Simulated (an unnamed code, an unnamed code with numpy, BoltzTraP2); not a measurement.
# MgI2: band edges, effective masses and transport, part 4 of 4

Aim: where do the bands of MgI2 have their extrema, how heavy are electrons and holes, and what Seebeck coefficient follows?

unnamed code; DFT LDA, scalar-relativistic, plane waves, PAW.

So far, hole density-of-states mass at 300 K (m_e): step 8 (transport from the interpolated bands) 2.06.

The database entry behind the starting cell has ideal inner coordinates that were not refined, so it need not match the best structure at ambient conditions.

## 9. The same bands in BoltzTraP2

A public code on the same bands checks the own sums.

This step: DFT LDA, scalar-relativistic, plane waves, PAW; rigid bands, constant relaxation time (BoltzTraP2 26.3.1).

Launch:

```sh
$ btp2 -vv -n 2 interpolate -m 8 -e -0.13 -E 0.13 boltztrap.boltztrap
$ btp2 -vv -n 2 integrate interpolation.bt2 250:800:250
```

Numbers of over 12 decimals in the logs are rounded to 6 here.

Output:

```text
[... loader messages cut ...]
INFO    │ successfully loaded a VASP calculation
INFO    │ Fermi energy: 0.234998
INFO    │ Number of independent second-order linear response tensors: 2
INFO    │ Nvalence (before BANDANA) = 44.0
INFO    │ BANDANA output
INFO    │ 17 0.052081 0.155377 True
INFO    │ 18 0.067897 0.158300 True
INFO    │ 19 0.089598 0.169397 True
INFO    │ 20 0.117877 0.169397 True
INFO    │ 21 0.127447 0.172573 True
INFO    │ 22 0.297425 0.348093 True
INFO    │ 23 0.341829 0.444839 True
INFO    │ Nvalence (after BANDANA chops off low and high lying bands) = 10.0
INFO    │ there are 266 irreducible k points in the input
INFO    │ 2128 irreducible k points have been requested
INFO    │ 12 unique rotations
INFO    │ 25536 total k points in the sphere
INFO    │ 2265 irreducible k points have been generated
INFO    │ the interpolation took 0.22 s
INFO    │ about to save the results to <dir>
INFO    │ saving the results took 0.0728 s
INFO    │ successfully loaded a BT2 calculation
INFO    │ Fermi energy: 0.234998
INFO    │ sucessfully loaded interpolation.bt2
INFO    │ rebuilding the bands took 0.289 s
INFO    │ computing the DOS took 0.121 s
INFO    │ smoothing the DOS took 0.000462 s
INFO    │ Temperatures: [250. 500. 750.]
INFO    │ Fermi level from DFT: 0.234998
INFO    │ Refined Fermi level: 0.234548
INFO    │ Intrinsic chemical potential for each T: [0.23454795 0.23454795 0.23454795]
INFO    │ Chemical potentials: [0.07411834 0.07451397 0.07490961 0.07530524 0.07570087 0.07609651
INFO    │  ...
INFO    │ computing the FD moments took 0.177 s
INFO    │ trace output file: interpolation.trace
INFO    │ conductivity/seebeck output file: interpolation.condtens
INFO    │ Hall coefficient output file: interpolation.halltens
INFO    │ JSON output file: interpolation.btj
```

Run time: 3.5 s. Hardware: 2 threads of AMD EPYC 9R45, shared host; peak memory 0.65 GiB; 3.8 s of CPU time.

Resolved: 1.6 or more steps of the interpolation mesh to the thermal or Fermi wavevector, and some 400 points in the thermal shell; interpolated between the rows of .condtens and .halltens to the stated doping; y agrees with x. Transport, by row:

```
T (K)  doping (cm^-3, + holes)  mu - E_VBM (eV)  S x (uV/K)  S z (uV/K)  sigma/tau x (1/(Ω m s))  sigma/tau z (1/(Ω m s))  kappa_e/tau x (W/(m K s))  kappa_e/tau z (W/(m K s))  R_H xyz, B along z (cm³/C)  resolved by the mesh
  250                 -1.00e21            3.547       -44.1         -24                  6.80e19                  7.86e18                    3.87e14                    4.68e13                    -0.00518                    no
  250                 -3.00e20             3.45      -104.7       -72.6                  2.17e19                  4.13e18                    1.13e14                    1.90e13                     -0.0167                    no
  250                 -1.00e20            3.402      -180.2      -143.2                  7.21e18                  1.74e18                    3.60e13                    7.14e12                     -0.0511                    no
  250                 -3.00e19            3.366      -271.4      -236.6                  2.18e18                  5.82e17                    1.08e13                    2.19e12                       -0.17                    no
  250                 -1.00e19             3.34      -362.3      -328.2                  7.27e17                  2.01e17                    3.54e12                    7.31e11                       -0.51                    no
  250                 -1.00e18            3.289      -559.3      -525.3                  7.28e16                  2.04e16                    3.50e11                    7.30e10                        -5.1                    no
  250                  1.00e18           0.0853         611       531.2                  7.88e15                  5.93e16                    6.48e10                    2.14e11                        6.84                   yes
  250                  1.00e19           0.0344       415.7       333.2                  7.94e16                  5.88e17                    6.58e11                    2.17e12                       0.685                   yes
  250                  3.00e19            0.008       327.8       240.6                  2.42e17                  1.71e18                    2.02e12                    6.65e12                       0.229                   yes
  250                  1.00e20          -0.0261       245.6       149.1                  8.47e17                  5.00e18                    7.01e12                    2.19e13                      0.0698                    no
  250                  3.00e20          -0.0662       192.6        88.8                  2.84e18                  1.10e19                    2.08e13                    5.67e13                      0.0243                   yes
  250                  1.00e21          -0.1237       128.4        57.8                  1.20e19                  2.12e19                    6.72e13                    1.23e14                     0.00731                   yes
  500                 -1.00e21            3.542       -85.8       -58.7                  6.70e19                  7.68e18                    6.73e14                    8.41e13                    -0.00523                   yes
  500                 -3.00e20             3.43      -169.5      -127.5                  2.10e19                  3.40e18                    1.91e14                    2.70e13                      -0.017                    no
  500                 -1.00e20            3.365      -256.7      -212.4                  7.09e18                  1.32e18                    6.23e13                    9.24e12                     -0.0509                   yes
  500                 -3.00e19            3.307      -357.4      -312.5                  2.13e18                  4.21e17                    1.86e13                    2.80e12                       -0.17                   yes
  500                 -1.00e19            3.257      -451.1      -406.2                  7.12e17                  1.43e17                    6.17e12                    9.34e11                      -0.509                   yes
  500                 -1.00e18            3.157      -649.1      -604.1                  7.12e16                  1.44e16                    6.15e11                    9.32e10                       -5.09                   yes
  500                  1.00e18           0.2302       768.3         645                  1.09e16                  3.32e16                    1.32e11                    2.69e11                        7.18                   yes
  500                  1.00e19           0.1305       570.5       447.4                  1.09e17                  3.30e17                    1.33e12                    2.69e12                       0.717                   yes
  500                  3.00e19           0.0821       476.8       354.5                  3.29e17                  9.70e17                    3.97e12                    8.02e12                       0.239                   yes
  500                  1.00e20           0.0269       375.8       256.9                  1.12e18                  3.04e18                    1.31e13                    2.60e13                      0.0713                   yes
  500                  3.00e20          -0.0288       286.8       178.2                  3.53e18                  7.86e18                    3.86e13                    7.23e13                      0.0235                   yes
  500                  1.00e21          -0.1037       191.1       113.3                  1.31e19                  1.91e19                    1.30e14                    1.95e14                     0.00673                   yes
  750                 -1.00e21            3.531      -115.8       -95.7                  6.53e19                  7.43e18                    8.89e14                    1.25e14                     -0.0053                   yes
  750                 -3.00e20              3.4        -209      -171.8                  2.04e19                  2.90e18                    2.55e14                    3.67e13                     -0.0173                   yes
  750                 -1.00e20            3.314      -300.1      -259.3                  6.88e18                  1.07e18                    8.37e13                    1.22e13                     -0.0516                   yes
  750                 -3.00e19            3.231      -402.5      -360.6                  2.07e18                  3.34e17                    2.50e13                    3.64e12                      -0.172                   yes
  750                 -1.00e19            3.158      -496.8      -454.6                  6.91e17                  1.13e17                    8.30e12                    1.21e12                      -0.516                   yes
  750                 -1.00e18            3.009        -695      -652.6                  6.91e16                  1.13e16                    8.28e11                    1.20e11                       -5.15                   yes
  750                  1.00e18           0.4002       822.2       721.1                  1.27e16                  2.27e16                    1.85e11                    2.88e11                        6.21                   yes
  750                  1.00e19           0.2511         624       523.2                  1.27e17                  2.26e17                    1.87e12                    2.89e12                       0.621                   yes
  750                  3.00e19           0.1795       529.5       429.5                  3.82e17                  6.73e17                    5.61e12                    8.64e12                       0.207                   yes
  750                  1.00e20           0.0996       426.2       328.9                  1.28e18                  2.18e18                    1.87e13                    2.84e13                      0.0616                   yes
  750                  3.00e20           0.0228       332.6       242.4                  3.93e18                  6.07e18                    5.65e13                    8.17e13                      0.0202                   yes
  750                  1.00e21          -0.0732       231.2         161                  1.38e19                  1.68e19                    1.94e14                    2.43e14                     0.00575                   yes
```

## 10. Transport again, with the gap or the interpolation changed

Another number of star functions tests whether the interpolation has settled.

This step: DFT LDA, scalar-relativistic, plane waves, PAW (unnamed code with numpy post-processing).

Mean of the diagonal. Seebeck coefficient against n-type doping:

```
n-type doping (cm^-3)  300 K (μV/K)  600 K (μV/K)  900 K (μV/K)
               1.0e17          -770          -853          -900
               1.0e18          -572          -655          -702
               3.0e18          -477          -560          -607
               1.0e19          -374          -457          -504
               3.0e19          -282          -363          -410
               1.0e20          -186          -262          -307
               3.0e20          -108          -174          -216
               1.0e21         -47.6         -90.5          -126
```

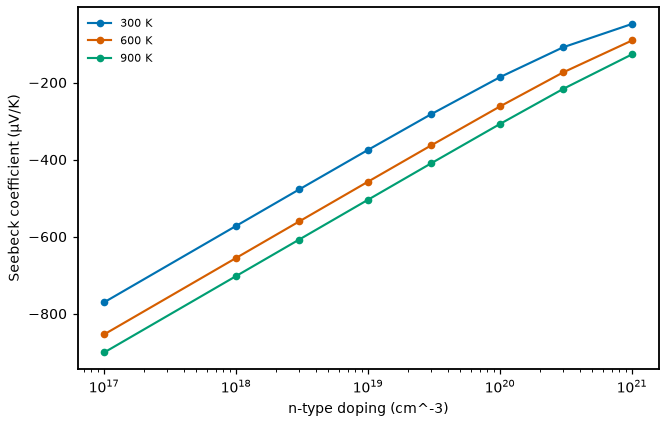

Seebeck coefficient, plotted against n-type doping.

Mean of the diagonal. The Seebeck coefficient by p-type doping:

```
p-type doping (cm^-3)  300 K (μV/K)  600 K (μV/K)  900 K (μV/K)
               1.0e17           823           954          1012
               1.0e18           624           756           814
               3.0e18           530           662           719
               1.0e19           428           558           616
               3.0e19           338           464           521
               1.0e20           248           363           418
               3.0e20           182           274           326
               1.0e21           119           184           229
```

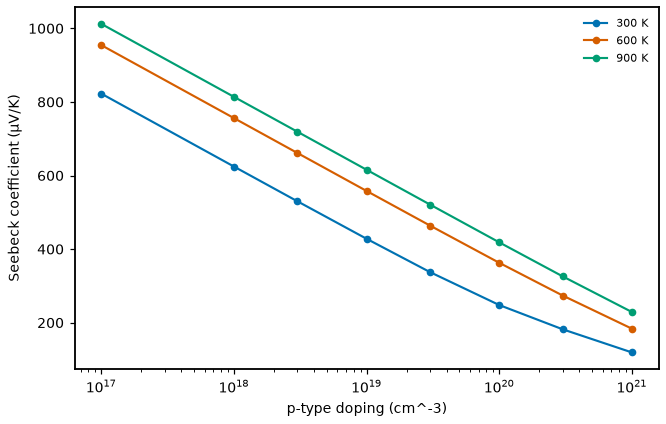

Seebeck coefficient, plotted against p-type doping.

Settings: bands on 18×18×8 points, 622 star functions (2 a point), sums on 70×70×33; no shift of the gap.

For p-type 1e18 cm⁻³ at 900 K the Seebeck coefficient goes from 814 to 814 µV/K.

## 11. Outcome

* gap: 3.374 eV, indirect
* valence-band maximum: Γ
* conduction-band minimum: k = (0, 0.47, 0.32)
* electron masses (mₑ): 0.256, 0.665, 0.958
* electron valleys: 6
* hole masses (mₑ): 0.23, 6.65, 6.69
* Seebeck coefficient at 300 K, n-type 1e19 cm⁻³ (x, y, z): -387, -387, -350 µV/K
* Seebeck coefficient at 300 K, p-type 1e19 cm⁻³ (x, y, z): 462, 462, 358 µV/K

What this shows: MgI2 has an indirect gap of 3.37 eV at this level, from Γ to k = (0, 0.47, 0.32), with conductivity masses of 0.47 mₑ (from the curvature) for electrons and 0.65 mₑ for holes. The conduction valley is strongly anisotropic: its heaviest mass is 3.7 times its lightest. A second conduction valley lies only 0.134 eV higher and fills at high doping or temperature. At 1e20 cm⁻³ and 300 K the power factor over τ is larger for electrons, by a factor of 2.2; equal relaxation times are assumed, which favours heavy bands. Between 1e17 and 1e18 cm⁻³ the Seebeck coefficient of holes falls by 198 µV/K, the (k/e) ln 10 = 198 µV/K a decade of a non-degenerate gas. Holes in wide-gap halides tend to trap themselves and hop, and such crystals are hard to dope, so the p-type rows are formal. The order of the valleys is fragile: by their volume potentials in LDA the Γ valley drops below the k = (0, 0.47, 0.32) valley at a volume change of about +4.9 %. Semilocal functionals usually give gaps that are too small, and light masses that are too light along with them. Spin–orbit coupling is left out, which can shift and split bands of the heavier elements. If the crystal is layered, the relaxed spacing and all that follows from it lack the dispersion forces that bind the layers.

[Launcher and loader lines and one remark on files are left out of these logs.]

[Logs are printed without paths, hosts, clocks, repeated set-up lines and the standing remarks that a program may print on its own settings, such as how far it seeks lower states.]

[Hosts, paths, dates, database ids (printed as entryN), source tags and the programs' standing remarks are cut or masked in the printed files.]
